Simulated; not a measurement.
**AlBrH₄OSSi: a spread of methods and bases**

How do the results and run time of AlBrH₄OSSi respond when the settings are drawn wide?

The runs use an electronic-structure code, Gaussian basis; the settings change from run to run.

### 1 The molecule

The geometry comes from an earlier relaxation with PBE0-D4 in a triple-zeta def2 set; it is a stationary point, not always the lowest conformer.

SMILES `[SiH3][O][Al]([SH])[Br]`, 9 atoms, charge 0, spin multiplicity 1.

Atoms are counted from 1 here; the program's logs count them from 0.

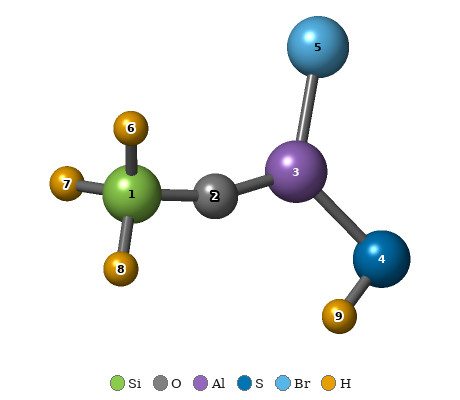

The geometry (colours as in the key); atoms are numbered from 1 in the order of the file.

### 2 HSE06/def2-mTZVP

Options: a grid of angular degree 47.

Input file in.yaml:

```yaml
crystal:
  periodic: [false, false, false]
  atoms:
    - {symbol: Si, position_ang: [1.499060, -0.151693, 0.933844]}
    - {symbol: O, position_ang: [0.120352, -0.020918, 0.073838]}
    - {symbol: Al, position_ang: [-1.206523, 0.570581, -0.747873]}
    - {symbol: S, position_ang: [-2.613414, -0.773227, -1.689534]}
    - {symbol: Br, position_ang: [-1.563454, 2.776234, -0.895982]}
    - {symbol: H, position_ang: [2.516235, 0.804566, 0.424611]}
    - {symbol: H, position_ang: [1.230061, 0.137390, 2.366342]}
    - {symbol: H, position_ang: [2.025135, -1.535214, 0.806542]}
    - {symbol: H, position_ang: [-1.919150, -1.853920, -1.288988]}
basis:
  gaussian: {orbitals: def2-mTZVP, final_grid: {core_spheres: 20, valence_spheres: 16, degree: 47}}
hamiltonian: {xc: {name: HSE06}}
output: {forces: true}
```

Launch:

```bash
$ dft run in.yaml --threads 4 --pin off --events-out ev --progress --plain --max-ram 10444MiB
```

Output, cut to the lines that bear on the results:

```text
Functional definition: HSE06
  name "HSE06"
  cite "Heyd, Scuseria & Ernzerhof, J. Chem. Phys. 118, 8207 (2003) doi:10.1063/1.1564060"
  cite "Krukau, Vydrov, Izmaylov & Scuseria, J. Chem. Phys. 125, 224106 (2006) doi:10.1063/1.2404663"
  cite "Heyd & Scuseria, J. Chem. Phys. 120, 7274 (2004) doi:10.1063/1.1668634"
  cite "Ernzerhof & Perdew, J. Chem. Phys. 109, 3313 (1998) doi:10.1063/1.476928"
  cite "Perdew, Burke & Ernzerhof, Phys. Rev. Lett. 77, 3865 (1996) doi:10.1103/PhysRevLett.77.3865"
  parent pbe
[...]
  # The whole range is PBE's own exchange, as in plane waves. The composition of these papers is wPBEh.
[...]
1242 factors; integrals over basis functions are off by at most 9.0e-4 eV
132 factors; integrals over basis functions are off by at most 4.7e-7 eV
[...]
mean field -97453.96513779 eV, -3581.3671621436 hartree, gradient 3.1e-5 eV, S^2 0.000000; 0 other end points of the search recorded, 0 dependent functions left out
[...]
reference -97453.96518520 eV, -3581.3671638859 hartree; 45, 45 occupied and 93, 93 virtual orbitals, 1242 factors
Total energy: -97453.96518520 eV, -3581.3671638859 hartree
Atom 0 at     1.499060    -0.151693     0.933844 Å, force     0.216430    -0.008112     0.137986 eV/Å
Atom 1 at     0.120352    -0.020918     0.073838 Å, force    -0.168848    -0.074264    -0.107378 eV/Å
Atom 2 at    -1.206523     0.570581    -0.747873 Å, force    -0.041774     0.118811    -0.022981 eV/Å
Atom 3 at    -2.613414    -0.773227    -1.689534 Å, force    -0.134775     0.125061    -0.080989 eV/Å
Atom 4 at    -1.563454     2.776234    -0.895982 Å, force    -0.015462     0.089848    -0.006694 eV/Å
Atom 5 at     2.516235     0.804566     0.424611 Å, force     0.026352     0.010432    -0.001092 eV/Å
Atom 6 at     1.230061     0.137390     2.366342 Å, force     0.008788    -0.000331     0.025580 eV/Å
Atom 7 at     2.025135    -1.535214     0.806542 Å, force     0.015485    -0.015962     0.005110 eV/Å
Atom 8 at    -1.919150    -1.853920    -1.288988 Å, force     0.093804    -0.245483     0.050457 eV/Å
Dipole moment:     0.220400    -0.270478     0.129012 e Å
```

Wall time 2.1 s (4 threads of Intel Xeon 6975P-C, shared host).

Largest force 0.268 eV/Å, dipole 1.79 D.

### 3 revPBE0/STO-3G

Set apart from the defaults: a grid of angular degree 11, D4 dispersion, the search for lower states set to light.

Edit in.yaml of step 2 so:

```diff
@@ -13,4 +13,5 @@
 basis:
-  gaussian: {orbitals: def2-mTZVP, final_grid: {core_spheres: 20, valence_spheres: 16, degree: 47}}
-hamiltonian: {xc: {name: HSE06}}
+  gaussian: {orbitals: STO-3G, final_grid: {core_spheres: 5, valence_spheres: 4, degree: 11}}
+hamiltonian: {xc: {name: revPBE0}, dispersion: d4}
+scf: {lower_state_search: light}
 output: {forces: true}
```

The command is unchanged.

Output, cut to the lines that bear on the results:

```text
Functional definition: revPBE0
  name "revPBE0"
  cite "Zhang & Yang, Phys. Rev. Lett. 80, 890 (1998) doi:10.1103/PhysRevLett.80.890"
  cite "Adamo & Barone, J. Chem. Phys. 110, 6158 (1999) doi:10.1063/1.478522"
  cite "Perdew, Burke & Ernzerhof, Phys. Rev. Lett. 77, 3865 (1996) doi:10.1103/PhysRevLett.77.3865"
[...]
590 factors; integrals over basis functions are off by at most 4.7e-5 eV
[...]
mean field -96381.51086023 eV, -3541.9551943789 hartree, gradient 3.3e-5 eV, S^2 0.000000; 0 other end points of the search recorded, 0 dependent functions left out
[...]
reference -96381.51090532 eV, -3541.9551960360 hartree; 45, 45 occupied and 9, 9 virtual orbitals, 590 factors
Total energy: -96382.07155749 eV, -3541.9757996234 hartree
Atom 0 at     1.499060    -0.151693     0.933844 Å, force     0.738644     0.089309     0.488953 eV/Å
Atom 1 at     0.120352    -0.020918     0.073838 Å, force    -1.949242     0.376788    -1.207606 eV/Å
Atom 2 at    -1.206523     0.570581    -0.747873 Å, force     0.616684    -0.327377     0.376691 eV/Å
Atom 3 at    -2.613414    -0.773227    -1.689534 Å, force     0.681298     0.985224     0.468836 eV/Å
Atom 4 at    -1.563454     2.776234    -0.895982 Å, force     0.174162    -0.894844     0.078250 eV/Å
Atom 5 at     2.516235     0.804566     0.424611 Å, force    -0.431353    -0.539100     0.333298 eV/Å
Atom 6 at     1.230061     0.137390     2.366342 Å, force     0.224316    -0.166094    -0.728515 eV/Å
Atom 7 at     2.025135    -1.535214     0.806542 Å, force    -0.236935     0.766340     0.085104 eV/Å
Atom 8 at    -1.919150    -1.853920    -1.288988 Å, force     0.182426    -0.290247     0.104990 eV/Å
Dipole moment:     0.303394    -0.452549     0.176794 e Å
```

It took 0.3 s on 4 threads of Intel Xeon 6975P-C, shared host.

Largest force 2.324 eV/Å, dipole 2.75 D.

### 4 B2GP-PLYP/cc-pVTZ

Set apart from the defaults: atoms shaken by 0.08 Å, density fitting with def2-universal-jkfit, finite nuclei.

Input file in.yaml:

```yaml
crystal:
  periodic: [false, false, false]
  atoms:
    - {symbol: Si, position_ang: [1.458644, -0.151280, 1.077108]}
    - {symbol: O, position_ang: [0.127007, 0.035350, 0.181752]}
    - {symbol: Al, position_ang: [-1.153246, 0.538305, -0.705389]}
    - {symbol: S, position_ang: [-2.665238, -0.765236, -1.739078]}
    - {symbol: Br, position_ang: [-1.759673, 2.602616, -0.918328]}
    - {symbol: H, position_ang: [2.698104, 0.772115, 0.414613]}
    - {symbol: H, position_ang: [1.164216, 0.174582, 2.311999]}
    - {symbol: H, position_ang: [2.110383, -1.361544, 0.773815]}
    - {symbol: H, position_ang: [-2.121043, -1.815419, -1.212042]}
basis:
  gaussian: {orbitals: cc-pVTZ, fitting: {mean_field: def2-universal-jkfit}, nuclear_model: gaussian}
hamiltonian: {xc: {name: B2GP-PLYP}}
output: {forces: true}
```

Launched as before.

Output, cut to the lines that bear on the results:

```text
Functional definition: B2GP-PLYP
  name "B2GP-PLYP"
  cite "Karton, Tarnopolsky, Lamère, Schatz & Martin, J. Phys. Chem. A 112, 12868 (2008) doi:10.1021/jp801805p"
  cite "Becke, Phys. Rev. A 38, 3098 (1988) doi:10.1103/PhysRevA.38.3098"
  cite "Lee, Yang & Parr, Phys. Rev. B 37, 785 (1988) doi:10.1103/PhysRevB.37.785"
[...]
799 factors; integrals over basis functions are off by at most 1.2e0 eV
[...]
mean field -97437.21237161 eV, -3580.7515093422 hartree, gradient 7.8e-6 eV, S^2 0.000000; 0 other end points of the search recorded, 0 dependent functions left out
25 core orbitals not correlated: weight in the atoms' cores, before any rotation towards them, 0.999 or more for the frozen orbitals, at most 0.000 for the correlated occupied ones
reference -97437.21251764 eV, -3580.7515147083 hartree; 20, 20 occupied and 186, 186 virtual orbitals, 799 factors
second order -25.83577791 eV of doubles, -0.00000000 eV of singles
[...]
Total energy: -97446.51339768 eV, -3581.0933157458 hartree
Atom 0 at     1.458644    -0.151280     1.077108 Å, force     3.233269     1.599451    -5.237878 eV/Å
Atom 1 at     0.127007     0.035350     0.181752 Å, force     0.177539    -0.443905     0.200706 eV/Å
Atom 2 at    -1.153246     0.538305    -0.705389 Å, force    -1.641669    -1.177963    -1.078977 eV/Å
Atom 3 at    -2.665238    -0.765236    -1.739078 Å, force     0.332490     1.425615     0.058716 eV/Å
Atom 4 at    -1.759673     2.602616    -0.918328 Å, force    -0.180005     1.541270    -0.069604 eV/Å
Atom 5 at     2.698104     0.772115     0.414613 Å, force    -1.836934    -0.748354     1.167303 eV/Å
Atom 6 at     1.164216     0.174582     2.311999 Å, force    -0.742916     0.852188     4.268352 eV/Å
Atom 7 at     2.110383    -1.361544     0.773815 Å, force     0.180556    -1.728138     0.258430 eV/Å
Atom 8 at    -2.121043    -1.815419    -1.212042 Å, force     0.477670    -1.320164     0.432954 eV/Å
Dipole moment:     0.175968    -0.263311     0.299762 e Å
```

It took 6 s on 4 threads of Intel Xeon 6975P-C, shared host; peak memory 0.68 GiB.

Largest force 6.360 eV/Å, dipole 2.09 D.

### 5 wB97M-V/pcseg-2

This run has atoms shaken by 0.15 Å, a grid of angular degree 11, relativity set to scalar, high accuracy.

Input file in.yaml:

```yaml
crystal:
  periodic: [false, false, false]
  atoms:
    - {symbol: Si, position_ang: [1.725486, -0.060619, 0.936415]}
    - {symbol: O, position_ang: [0.192879, -0.239227, 0.079428]}
    - {symbol: Al, position_ang: [-1.358098, 0.558777, -0.889738]}
    - {symbol: S, position_ang: [-2.441168, -0.701088, -1.689603]}
    - {symbol: Br, position_ang: [-1.528106, 2.783194, -0.803989]}
    - {symbol: H, position_ang: [2.491759, 0.741376, 0.292080]}
    - {symbol: H, position_ang: [1.405166, -0.079475, 2.345976]}
    - {symbol: H, position_ang: [2.073807, -1.692051, 0.832335]}
    - {symbol: H, position_ang: [-1.992464, -1.728094, -1.516012]}
basis:
  gaussian: {orbitals: pcseg-2, final_grid: {core_spheres: 5, valence_spheres: 4, degree: 11}}
hamiltonian: {xc: {name: wB97M-V}, pseudopotentials: {relativity: scalar}}
accuracy: high
```

Same command.

Output, cut to the lines that bear on the results:

```text
Functional definition: wB97M-V
  name "wB97M-V"
  cite "Mardirossian & Head-Gordon, J. Chem. Phys. 144, 214110 (2016) doi:10.1063/1.4952647"
  cite "Becke, J. Chem. Phys. 107, 8554 (1997) doi:10.1063/1.475007"
  cite "Vydrov & Van Voorhis, J. Chem. Phys. 133, 244103 (2010) doi:10.1063/1.3521275"
  # Of w^i u^j: cxij and so on, Table III.
[...]
  gx(w, u) = 1 - cx + cx01*u + cx10*w
  gss(w, u) = css00 + css04*u^4 + css10*w + css20*w^2 + css43*w^4*u^3
  gos(w, u) = cos00 + cos10*w + (cos20 + cos21*u)*w^2 + (cos60 + cos61*u)*w^6
[...]
      + integral(e_c_pw_mod_opposite_spin*gos(b97_w_opposite, b97_u_opposite)) + vv10(b, c)
4025 factors; integrals over basis functions are off by at most 7.4e-8 eV
580 factors; integrals over basis functions are off by at most 2.3e-9 eV
[...]
mean field -98196.31371805 eV, -3608.6479692864 hartree, gradient 4.1e-8 eV, S^2 0.000000; 0 other end points of the search recorded, 0 dependent functions left out
reference -98196.31372169 eV, -3608.6479694202 hartree; 45, 45 occupied and 186, 186 virtual orbitals, 4025 factors
Total energy: -98196.31372169 eV, -3608.6479694202 hartree
Relativity: scalar
```

It took 17 s on 4 threads of Intel Xeon 6975P-C, shared host; peak memory 1.8 GiB.

### 6 PBE0/x2c-TZVPPall

This run has atoms shaken by 0.15 Å, D3(BJ) dispersion.

Input file in.yaml:

```yaml
crystal:
  periodic: [false, false, false]
  atoms:
    - {symbol: Si, position_ang: [1.605265, -0.104479, 0.819283]}
    - {symbol: O, position_ang: [0.160056, 0.027028, 0.038749]}
    - {symbol: Al, position_ang: [-1.084404, 0.499885, -0.749284]}
    - {symbol: S, position_ang: [-2.687573, -0.623106, -1.822404]}
    - {symbol: Br, position_ang: [-1.570340, 2.986254, -0.846924]}
    - {symbol: H, position_ang: [2.237909, 0.832372, 0.395420]}
    - {symbol: H, position_ang: [1.266855, 0.006407, 2.393937]}
    - {symbol: H, position_ang: [1.990217, -1.449135, 0.854025]}
    - {symbol: H, position_ang: [-1.792443, -1.926143, -1.299605]}
basis:
  gaussian: {orbitals: x2c-TZVPPall}
hamiltonian: {xc: {name: PBE0}, dispersion: d3bj}
output: {forces: true}
```

Launched as before.

Output, cut to the lines that bear on the results:

```text
Functional definition: PBE0
  name "PBE0"
  cite "Adamo & Barone, J. Chem. Phys. 110, 6158 (1999) doi:10.1063/1.478522"
  cite "Perdew, Burke & Ernzerhof, Phys. Rev. Lett. 77, 3865 (1996) doi:10.1103/PhysRevLett.77.3865"
  parent pbe
[...]
1696 factors; their error is unknown
[...]
mean field -98386.17489793 eV, -3615.6252389545 hartree, gradient 6.6e-5 eV, S^2 0.000000; 0 other end points of the search recorded, 0 dependent functions left out
[...]
reference -98386.17493373 eV, -3615.6252402700 hartree; 45, 45 occupied and 216, 216 virtual orbitals, 1696 factors
Total energy: -98386.39368265 eV, -3615.6332791445 hartree
Relativity: scalar
Atom 0 at     1.605265    -0.104479     0.819283 Å, force    -6.908750    -5.349284     5.622599 eV/Å
Atom 1 at     0.160056     0.027028     0.038749 Å, force     3.590249    -1.676867     2.013096 eV/Å
Atom 2 at    -1.084404     0.499885    -0.749284 Å, force    -5.061791     3.346773    -2.865071 eV/Å
Atom 3 at    -2.687573    -0.623106    -1.822404 Å, force     3.033188    -2.583556     1.810281 eV/Å
Atom 4 at    -1.570340     2.986254    -0.846924 Å, force     0.482421    -2.082670     0.092184 eV/Å
Atom 5 at     2.237909     0.832372     0.395420 Å, force     5.531936     6.800969    -3.181030 eV/Å
Atom 6 at     1.266855     0.006407     2.393937 Å, force     0.465397     0.323714    -1.549040 eV/Å
Atom 7 at     1.990217    -1.449135     0.854025 Å, force     1.013260    -1.601829    -0.675511 eV/Å
Atom 8 at    -1.792443    -1.926143    -1.299605 Å, force    -2.145911     2.822750    -1.267509 eV/Å
Dipole moment:     0.544712    -0.635540     0.061511 e Å
```

It took 3.5 s on 4 threads of Intel Xeon 6975P-C, shared host; peak memory 1 GiB.

Largest force 10.390 eV/Å, dipole 4.03 D.

(Part 1 of 2 ends here.)
